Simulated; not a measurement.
# Gd: spin-wave dispersion

Gadolinium (Gd) in the hexagonal space group P6₃/mmc, with a = 3.636 Å and c = 5.783 Å. Magnons computed with LDA with a Hubbard term (U − J = 6.0 eV on Gd, a chosen value on which the result depends), from exchange couplings between the atomic moments.

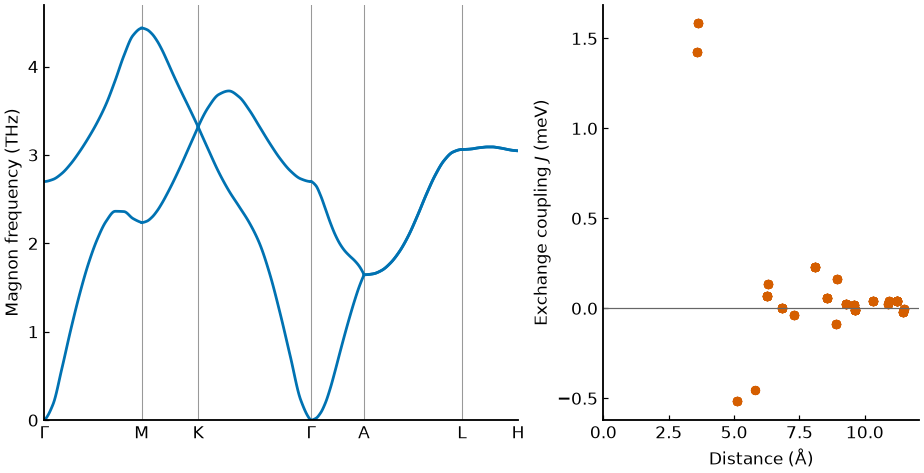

The order computed is ferromagnetic, with moments of 7.45 μB on Gd. It is the lowest of the few orders that were tried for this material, which needn't be the order found in nature. Two branches, one for each magnetic atom of the cell, reach up to 4.43 THz, at M. The right-hand panel shows the strongest couplings. The largest, 1.6 meV between Gd atoms 3.64 Å apart, favours parallel moments. Energies are minus the sum of J e·e′ over all pairs, each counted twice, with unit vectors e. The calculation is adiabatic: no gap from magnetic anisotropy, and no damping, which in a metal can wash out the upper branches.

Cost of the run (SCF, exchange couplings and bands, from a saved state, LDA+U, spin-polarised, Gd, 2 atoms, k-mesh 12×12×8, cutoff 420 eV): 12 min of wall time on 4 threads of Arm Neoverse V1, shared host. The earlier runs whose files it reads are not counted.
